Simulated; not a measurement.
## CdTe (F-43m): birefringence under uniaxial strain

Cubic CdTe (F-43m) is strained along the cube axis z = [001] with x and y held fixed, and the static electronic response is computed along x and z.

Symmetry: F-43m, No. 216, cubic system. Conventional cell: a = 6.410 Å, b = 6.410 Å, c = 6.410 Å, α = 90.00°, β = 90.00°, γ = 90.00°. Around Te on site c lie 4 Cd at 2.78 Å. Around Cd on site a lie 4 Te at 2.78 Å.

Method: PBE, independent particles, k-mesh 6×6×6 with interpolation inside its cells, Gaussian parameter 0.1 eV.

Launch of the response step: `dft run input.yaml --threads 4 --pin off --max-ram 8192MiB --backend cpu --events-out ev --progress --plain --runs-dir out`. The series took 67 s in all, on 4 threads of Arm Neoverse V2, with other jobs on the host.

```
strain along z (%)  ε∞ along x  ε∞ along z  ε_z − ε_x
              -2.0           ?           ?          ?
              -1.0      8.9862      8.9360    -0.0502
              +0.0      9.0017      9.0017    +0.0000
              +1.0      9.0251      9.0716    +0.0465
              +2.0      9.0570      9.1457    +0.0887
              +3.0      9.0978      9.2241    +0.1263
```

To first order the splitting is linear in the strain, ε_z − ε_x = −ε² (p₁₁ − p₁₂) · strain.

Working, on the rows shown:

| x = strain | y = ε_z − ε_x |
| --- | --- |
| -0.01 | -0.0502 |
| 0 | 0 |
| 0.01 | 0.0465 |
| 0.02 | 0.0887 |
| 0.03 | 0.1263 |

Means: x̄ = 0.01, ȳ = 0.04226. Σ(x − x̄)(y − ȳ) = 0.004417, Σ(x − x̄)² = 0.001. Slope = 0.004417 / 0.001 = 4.417; intercept = ȳ − slope · x̄ = -0.00191. The line misses the rows shown by at most 0.0043.

Problem. Predict the last column of the withheld row from the fit.

Solution. At x = -0.02 the line gives y = -0.09025. The run gave -0.1040, so the extrapolation is off by 0.014, 6 % of the range in the table.

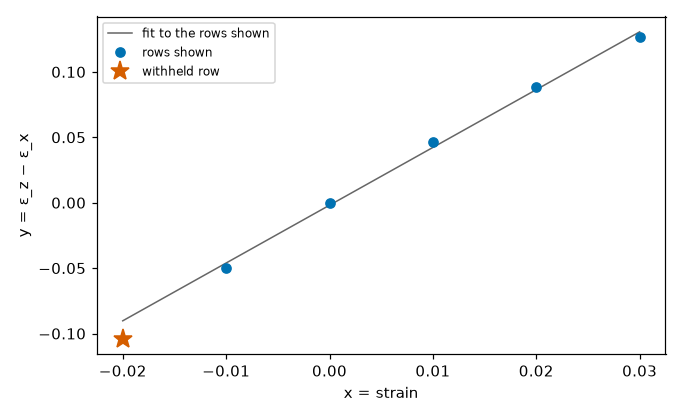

Between the rows on either side of x = 0 the slope is (0.0465 − -0.0502) / (0.01 − (-0.01)) = 4.835. So p₁₁ − p₁₂ = −4.84 / 9.00² = -0.060, and 1 % of strain gives n_z − n_x = +0.0081. These are long-wavelength values at fixed fractional positions; over small gaps they hang strongly on the gap. The cell comes from an older database entry, whose edges can be off by a per cent or so. Excitons are left out and so are local fields; PBE gaps are as a rule too small. Spin-orbit coupling is left out.

[Logs are printed without paths, hosts, clocks, repeated set-up lines and the standing remarks that a program may print on its own settings, such as how far it seeks lower states.]
